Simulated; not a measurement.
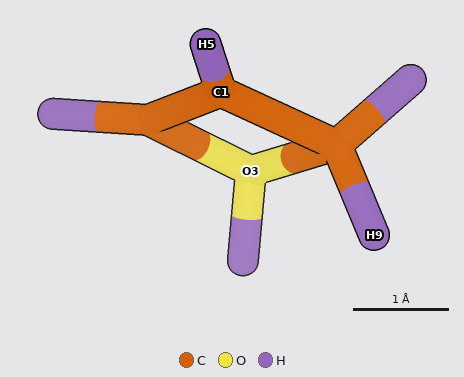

Fig. 1: The structure (stick view, seen at a tilt; atoms are numbered from 1 in the order of the input). Bond lengths as drawn: C–C 1.32 to 1.49 Å, C–H 1.08 to 1.09 Å, C–O 1.48 to 1.54 Å and H–O 0.98 Å.

Run report: C$_{3}$H$_{5}$O (charge +1), single-point calculation

System: C$_{3}$H$_{5}$O, charge +1, SMILES C1=C[OH+]C1.
Method: RKS B3LYP-D4/def2-TZVPP.

The geometry is a minimum found at another level. The geometry comes from this level: PBE0-D4/def2-TZVP.

The input:
```yaml
crystal:
  periodic: [false, false, false]
  atoms:
    - {symbol: C, position_ang: [-0.685449, 0.656005, -0.357196]}
    - {symbol: C, position_ang: [0.618305, 0.777560, -0.484569]}
    - {symbol: O, position_ang: [0.956980, -0.363199, 0.387080]}
    - {symbol: C, position_ang: [-0.565865, -0.564740, 0.488372]}
    - {symbol: H, position_ang: [-1.531256, 1.235737, -0.690378]}
    - {symbol: H, position_ang: [1.418258, 1.377282, -0.891444]}
    - {symbol: H, position_ang: [1.443994, -1.093952, -0.040745]}
    - {symbol: H, position_ang: [-0.826714, -0.499275, 1.543651]}
    - {symbol: H, position_ang: [-0.828243, -1.525418, 0.045239]}
basis:
  gaussian: {orbitals: def2-TZVPP}
total_charge: 1
hamiltonian: {xc: {name: B3LYP}, dispersion: d4}
```

Hardware: 2 threads of Arm Neoverse V2, 23 GiB of memory available, shared host.

Launched with:
```bash
dft run in.yaml --threads 2 --pin off --events-out ev --progress --plain --max-ram 4352MiB
```

Output:
```
Functional definition: B3LYP
  name "B3LYP"
  cite "Stephens, Devlin, Chabalowski & Frisch, J. Phys. Chem. 98, 11623 (1994) doi:10.1021/j100096a001"
  cite "Becke, Phys. Rev. A 38, 3098 (1988) doi:10.1103/PhysRevA.38.3098"
  cite "Lee, Yang & Parr, Phys. Rev. B 37, 785 (1988) doi:10.1103/PhysRevB.37.785"
  cite "Vosko, Wilk & Nusair, Can. J. Phys. 58, 1200 (1980) doi:10.1139/p80-159"
  parameter a0 = 0.2
  parameter ax = 0.72
  parameter ac = 0.81
  exchange = (1 - a0 - ax)*slater_x + ax*b88_x + a0*exact_x
  correlation = (1 - ac)*vwn_rpa_c + ac*lyp_c
986 factors; their error is unknown
mean field evaluation 1: about -5219.5231 eV, gradient 7.7e1 eV
mean field evaluation 2: about -5211.1903 eV, gradient 1.0e2 eV
mean field evaluation 4: about -5231.3914 eV, gradient 7.7e0 eV
mean field evaluation 8: about -5231.4817 eV, gradient 6.3e-1 eV
mean field evaluation 16: about -5231.4822 eV, gradient 2.8e-5 eV
mean field -5231.48218769 eV, -192.2534243715 hartree, gradient 2.8e-5 eV, S^2 0.000000; 0 other end points of the search recorded, 0 dependent functions left out
reference -5231.48240380 eV, -192.2534323135 hartree; 15, 15 occupied and 179, 179 virtual orbitals, 986 factors
Total energy: -5231.66233050 eV, -192.2600444977 hartree
```

Key numbers:

```csv
quantity,value
outcome,converged
total energy,−5231.6623 eV
mean-field energy,−5231.4824 eV
dispersion energy,−0.1799 eV
SCF solution under orbital rotations,stable
wall time,2.7 s (CPU time 5.1 s)
peak memory,0.35 GiB
```
